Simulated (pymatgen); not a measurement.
# Neutron powder lines of BiTeBr

BiTeBr (space group P3m1, No. 156); a = 4.310 Å and c = 6.808 Å (computed by DFT). What is shown is a simulation from the crystal structure: neutrons of 2.0775 Å, from 0° to 90°, kinematic theory, B factors of 0.9 to 1.4 Å². Lines under 0.5 % of the strongest are left out. Each line is drawn as a peak 0.36° wide.

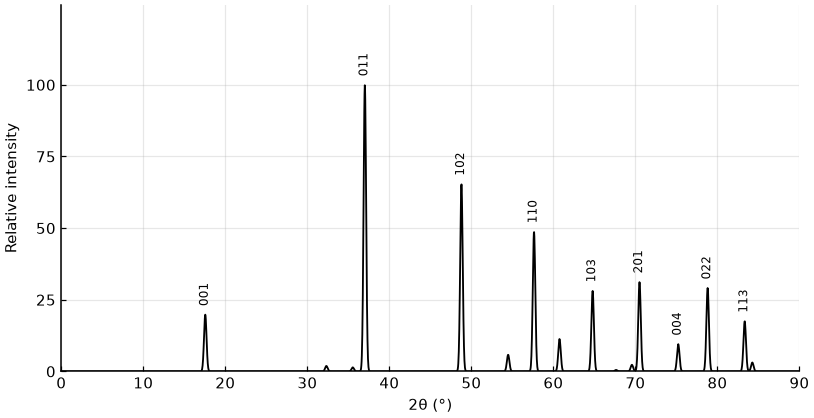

The strongest line is (011) at 2θ = 37.01°, which by Bragg's law belongs to a spacing of 3.273 Å. The next strongest, (102) at 48.79°, reaches 65 % of it. The first line, (001) at 17.55°, comes from the widest-spaced planes that reflect noticeably, 6.808 Å apart. The lines (001), (003) and (004) are orders of reflection by the same planes, stacked along the long c axis.

The nine strongest lines:

| 2θ (°) | d (Å) | hkl | planes | relative intensity |
| --- | --- | --- | --- | --- |
| 17.55 | 6.808 | 001 | 2 | 20 |
| 37.01 | 3.273 | 011 | 12 | 100 |
| 48.79 | 2.515 | 102 | 12 | 65 |
| 57.64 | 2.155 | 110 | 6 | 49 |
| 60.75 | 2.054 | 111 | 12 | 11 |
| 64.78 | 1.939 | 103 | 12 | 28 |
| 70.50 | 1.800 | 201 | 12 | 31 |
| 78.81 | 1.636 | 022 | 12 | 29 |
| 83.33 | 1.563 | 113 | 12 | 18 |

Run time: 1.3 s on 1 thread of Arm Neoverse V2, shared host (pymatgen, neutron powder pattern, BiTeBr).
